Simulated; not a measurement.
# GeH5OSi radical: a spread of methods and bases

How do the results and run time of GeH5OSi radical respond when the settings are drawn wide?

Method: the settings change from run to run; program: unnamed code, Gaussian basis.

## (1) The relaxed structure

The geometry comes from an earlier relaxation with PBE0-D4 in a triple-zeta def2 set; it is a stationary point, not always the lowest conformer.

SMILES `[SiH3][O][GeH2]`, 8 atoms, charge 0, spin multiplicity 2.

Atoms are counted from 1 here; the program's logs count them from 0.

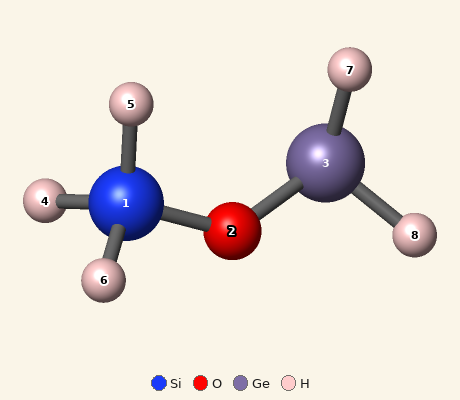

The structure; silicon blue, oxygen red, germanium purple, hydrogen pink; atoms are numbered from 1 in the order of the file.

## (2) PBE/6-31G*

Set apart from the defaults: atoms shaken by 0.03 Å, a point charge of 2.00 e beside it, high accuracy.

The input, in.yaml:

```yaml
crystal:
  periodic: [false, false, false]
  atoms:
    - {symbol: Si, position_ang: [-0.636655, 1.084003, -0.425410]}
    - {symbol: O, position_ang: [-0.502781, -0.325755, 0.327142]}
    - {symbol: Ge, position_ang: [0.738728, -1.660976, 0.228539]}
    - {symbol: H, position_ang: [-1.412827, 0.885345, -1.680182]}
    - {symbol: H, position_ang: [0.654082, 1.716824, -0.755608]}
    - {symbol: H, position_ang: [-1.434747, 1.990860, 0.475626]}
    - {symbol: H, position_ang: [2.137789, -1.125284, 0.279485]}
    - {symbol: H, position_ang: [0.484470, -2.572435, 1.438436]}
basis:
  gaussian: {orbitals: "6-31G*", point_charges: [{charge: 2.00, position_ang: [6.579, 0.989, -0.244]}]}
magnetization: {spin_polarized: true, initial_magnetization: 1}
hamiltonian: {xc: {name: PBE}}
accuracy: high
output: {forces: true}
```

Command:

```console
$ dft run in.yaml --threads 4 --pin off --events-out ev --progress --plain --max-ram 10444MiB
```

Standard output, cut to the lines that bear on the results:

```text
Functional definition: PBE
  name "PBE"
  cite "Perdew, Burke & Ernzerhof, Phys. Rev. Lett. 77, 3865 (1996) doi:10.1103/PhysRevLett.77.3865"
  parent pbe
[...]
1620 factors; integrals over basis functions are off by at most 4.8e-9 eV
[...]
mean field -66500.71531020 eV, -2443.8562118460 hartree, gradient 8.0e-8 eV, S^2 0.751093; 0 other end points of the search recorded, 0 dependent functions left out
[...]
reference -66500.71531445 eV, -2443.8562120022 hartree; 30, 29 occupied and 49, 50 virtual orbitals, 1620 factors
Total energy: -66500.71531445 eV, -2443.8562120022 hartree
Atom 0 at    -0.636655     1.084003    -0.425410 Å, force    -1.567953     1.842606    -0.811102 eV/Å
Atom 1 at    -0.502781    -0.325755     0.327142 Å, force     1.067120    -2.405760     1.348217 eV/Å
Atom 2 at     0.738728    -1.660976     0.228539 Å, force    -1.874710    -0.474573    -0.566350 eV/Å
Atom 3 at    -1.412827     0.885345    -1.680182 Å, force     0.050959     0.113226    -0.264812 eV/Å
Atom 4 at     0.654082     1.716824    -0.755608 Å, force     0.741357     0.240736    -0.101430 eV/Å
Atom 5 at    -1.434747     1.990860     0.475626 Å, force     0.247599     0.002981    -0.098774 eV/Å
Atom 6 at     2.137789    -1.125284     0.279485 Å, force     1.458577     0.823311     0.152042 eV/Å
Atom 7 at     0.484470    -2.572435     1.438436 Å, force    -0.073724    -0.143665     0.340112 eV/Å
Dipole moment:    -0.076618    -0.161594     0.008870 e Å
```

It took 4 s on 4 threads of Intel Xeon Platinum 8259CL at 2.50GHz, shared host; peak memory 0.27 GiB.

Largest force 2.957 eV/Å, dipole 0.86 D, ⟨S²⟩ 0.751.

## (3) B2GP-PLYP/def2-mTZVP

This run has density fitting with cc-pVTZ-jkfit.

The input, in.yaml:

```yaml
crystal:
  periodic: [false, false, false]
  atoms:
    - {symbol: Si, position_ang: [-0.641807, 1.076869, -0.417204]}
    - {symbol: O, position_ang: [-0.443449, -0.350860, 0.360579]}
    - {symbol: Ge, position_ang: [0.708830, -1.698828, 0.237356]}
    - {symbol: H, position_ang: [-1.400798, 0.885516, -1.681745]}
    - {symbol: H, position_ang: [0.676877, 1.686326, -0.747613]}
    - {symbol: H, position_ang: [-1.398039, 1.988519, 0.476397]}
    - {symbol: H, position_ang: [2.138520, -1.091494, 0.215287]}
    - {symbol: H, position_ang: [0.451965, -2.553147, 1.501143]}
basis:
  gaussian: {orbitals: def2-mTZVP, fitting: {mean_field: cc-pVTZ-jkfit}}
magnetization: {spin_polarized: true, initial_magnetization: 1}
hamiltonian: {xc: {name: B2GP-PLYP}}
output: {forces: true}
```

Same command.

Standard output, cut to the lines that bear on the results:

```text
Functional definition: B2GP-PLYP
  name "B2GP-PLYP"
  cite "Karton, Tarnopolsky, Lamère, Schatz & Martin, J. Phys. Chem. A 112, 12868 (2008) doi:10.1021/jp801805p"
  cite "Becke, Phys. Rev. A 38, 3098 (1988) doi:10.1103/PhysRevA.38.3098"
  cite "Lee, Yang & Parr, Phys. Rev. B 37, 785 (1988) doi:10.1103/PhysRevB.37.785"
[...]
557 factors; integrals over basis functions are off by at most 1.6e-1 eV
[...]
mean field -66498.39033798 eV, -2443.7707706928 hartree, gradient 6.9e-6 eV, S^2 0.752847; 0 other end points of the search recorded, 0 dependent functions left out
15 core orbitals not correlated: weight in the atoms' cores, before any rotation towards them, 1.000 or more for the frozen orbitals, at most 0.000 for the correlated occupied ones
reference -66498.39046308 eV, -2443.7707752903 hartree; 15, 14 occupied and 67, 68 virtual orbitals, 557 factors
second order -15.06381319 eV of doubles, -0.00000000 eV of singles
[...]
Total energy: -66503.81343583 eV, -2443.9700658630 hartree
Atom 0 at    -0.641807     1.076869    -0.417204 Å, force    -0.098864     0.425435    -0.205282 eV/Å
Atom 1 at    -0.443449    -0.350860     0.360579 Å, force    -0.056445    -0.138902     0.148555 eV/Å
Atom 2 at     0.708830    -1.698828     0.237356 Å, force     0.170728    -0.168326     0.067564 eV/Å
Atom 3 at    -1.400798     0.885516    -1.681745 Å, force     0.076803     0.034493     0.121942 eV/Å
Atom 4 at     0.676877     1.686326    -0.747613 Å, force    -0.132939    -0.053859     0.027108 eV/Å
Atom 5 at    -1.398039     1.988519     0.476397 Å, force     0.078110    -0.089902    -0.102794 eV/Å
Atom 6 at     2.138520    -1.091494     0.215287 Å, force    -0.064048    -0.048499     0.009410 eV/Å
Atom 7 at     0.451965    -2.553147     1.501143 Å, force     0.026656     0.039560    -0.066503 eV/Å
Dipole moment:     0.161754    -0.145078    -0.071622 e Å
```

Wall time 3.9 s (4 threads of Intel Xeon Platinum 8259CL at 2.50GHz, shared host); peak memory 0.26 GiB.

Largest force 0.483 eV/Å, dipole 1.10 D, ⟨S²⟩ 0.753.

## (4) wB97M-V/def2-SVP

This run has multiplicity 4, atoms shaken by 0.15 Å, a point charge of 1.00 e beside it.

The input, in.yaml:

```yaml
crystal:
  periodic: [false, false, false]
  atoms:
    - {symbol: Si, position_ang: [-0.648243, 1.045977, -0.405757]}
    - {symbol: O, position_ang: [-0.238871, -0.244303, 0.557408]}
    - {symbol: Ge, position_ang: [0.862192, -1.519237, 0.197430]}
    - {symbol: H, position_ang: [-1.532826, 1.076190, -1.549841]}
    - {symbol: H, position_ang: [0.777243, 1.645593, -0.789905]}
    - {symbol: H, position_ang: [-1.344359, 1.700665, 0.309260]}
    - {symbol: H, position_ang: [2.143263, -1.239319, 0.193185]}
    - {symbol: H, position_ang: [0.345633, -2.743890, 1.454938]}
basis:
  gaussian: {orbitals: def2-SVP, point_charges: [{charge: 1.00, position_ang: [5.392, -0.373, 0.380]}]}
magnetization: {spin_polarized: true, initial_magnetization: 3}
hamiltonian: {xc: {name: wB97M-V}}
output: {forces: true}
```

Same command.

Standard output, cut to the lines that bear on the results:

```text
Functional definition: wB97M-V
  name "wB97M-V"
  cite "Mardirossian & Head-Gordon, J. Chem. Phys. 144, 214110 (2016) doi:10.1063/1.4952647"
  cite "Becke, J. Chem. Phys. 107, 8554 (1997) doi:10.1063/1.475007"
  cite "Vydrov & Van Voorhis, J. Chem. Phys. 133, 244103 (2010) doi:10.1063/1.3521275"
  # Of w^i u^j: cxij and so on, Table III.
[...]
  gx(w, u) = 1 - cx + cx01*u + cx10*w
  gss(w, u) = css00 + css04*u^4 + css10*w + css20*w^2 + css43*w^4*u^3
  gos(w, u) = cos00 + cos10*w + (cos20 + cos21*u)*w^2 + (cos60 + cos61*u)*w^6
[...]
      + integral(e_c_pw_mod_opposite_spin*gos(b97_w_opposite, b97_u_opposite)) + vv10(b, c)
866 factors; integrals over basis functions are off by at most 1.0e-3 eV
273 factors; integrals over basis functions are off by at most 8.2e-6 eV
[...]
mean field -66499.25254231 eV, -2443.8024561175 hartree, gradient 1.3e-5 eV, S^2 3.753728; 2 other end points of the search recorded, 0 dependent functions left out
[...]
reference -66499.25258462 eV, -2443.8024576725 hartree; 31, 28 occupied and 58, 61 virtual orbitals, 866 factors
Total energy: -66499.25258462 eV, -2443.8024576725 hartree
Atom 0 at    -0.648243     1.045977    -0.405757 Å, force     6.757410    -3.305784    -5.790444 eV/Å
Atom 1 at    -0.238871    -0.244303     0.557408 Å, force    -0.691495    -0.479158     0.972157 eV/Å
Atom 2 at     0.862192    -1.519237     0.197430 Å, force    -3.534157    -0.150592    -4.254791 eV/Å
Atom 3 at    -1.532826     1.076190    -1.549841 Å, force    -0.065419    -1.004260    -1.102721 eV/Å
Atom 4 at     0.777243     1.645593    -0.789905 Å, force    -1.428005    -0.388045     0.246819 eV/Å
Atom 5 at    -1.344359     1.700665     0.309260 Å, force    -5.455572     6.012036     6.586001 eV/Å
Atom 6 at     2.143263    -1.239319     0.193185 Å, force     6.602276     1.915476    -0.010757 eV/Å
Atom 7 at     0.345633    -2.743890     1.454938 Å, force    -2.108787    -2.609660     3.377864 eV/Å
Dipole moment:    -0.282369    -0.038154    -0.002195 e Å
```

It took 9 s on 4 threads of Intel Xeon Platinum 8259CL at 2.50GHz, shared host; peak memory 0.45 GiB.

Largest force 10.454 eV/Å, dipole 1.37 D, ⟨S²⟩ 3.754.

## (5) r2SCANh/aug-cc-pVTZ

Set apart from the defaults: charge +1, multiplicity 1, atoms shaken by 0.15 Å, D3(BJ) with three-body dispersion.

The input, in.yaml:

```yaml
crystal:
  periodic: [false, false, false]
  atoms:
    - {symbol: Si, position_ang: [-0.834018, 1.083573, -0.577847]}
    - {symbol: O, position_ang: [-0.486067, -0.462584, 0.331053]}
    - {symbol: Ge, position_ang: [0.550003, -1.844239, 0.759900]}
    - {symbol: H, position_ang: [-1.284519, 0.711552, -1.725506]}
    - {symbol: H, position_ang: [0.529757, 1.606402, -0.917199]}
    - {symbol: H, position_ang: [-1.221139, 1.966030, 0.391395]}
    - {symbol: H, position_ang: [2.247245, -0.800956, 0.266417]}
    - {symbol: H, position_ang: [0.413938, -2.569418, 1.605928]}
basis:
  gaussian: {orbitals: aug-cc-pVTZ}
total_charge: 1
hamiltonian: {xc: {name: r2SCANh}, dispersion: d3bjatm}
```

The command is unchanged.

Standard output, cut to the lines that bear on the results:

```text
Functional definition: r2SCANh
  name "r2SCANh"
  cite "Bursch, Neugebauer, Ehlert & Grimme, J. Chem. Phys. 156, 134105 (2022) doi:10.1063/5.0086040"
  cite "Furness, Kaplan, Ning, Perdew & Sun, J. Phys. Chem. Lett. 11, 8208 (2020) doi:10.1021/acs.jpclett.0c02405"
  cite "Furness, Kaplan, Ning, Perdew & Sun, J. Phys. Chem. Lett. 11, 9248 (2020) doi:10.1021/acs.jpclett.0c03077"
  parent r2scan
[...]
1327 factors; their error is unknown
[...]
mean field -66511.15472964 eV, -2444.2398534344 hartree, gradient 4.9e-5 eV, S^2 0.000000; 0 other end points of the search recorded, 0 dependent functions left out
reference -66511.15474320 eV, -2444.2398539325 hartree; 29, 29 occupied and 241, 241 virtual orbitals, 1327 factors
Total energy: -66511.20279266 eV, -2444.2416197179 hartree
```

Run time: 5.5 s. Hardware: 4 threads of Intel Xeon Platinum 8259CL at 2.50GHz, shared host; peak memory 0.64 GiB.

(Continued in part 2 of 2.)
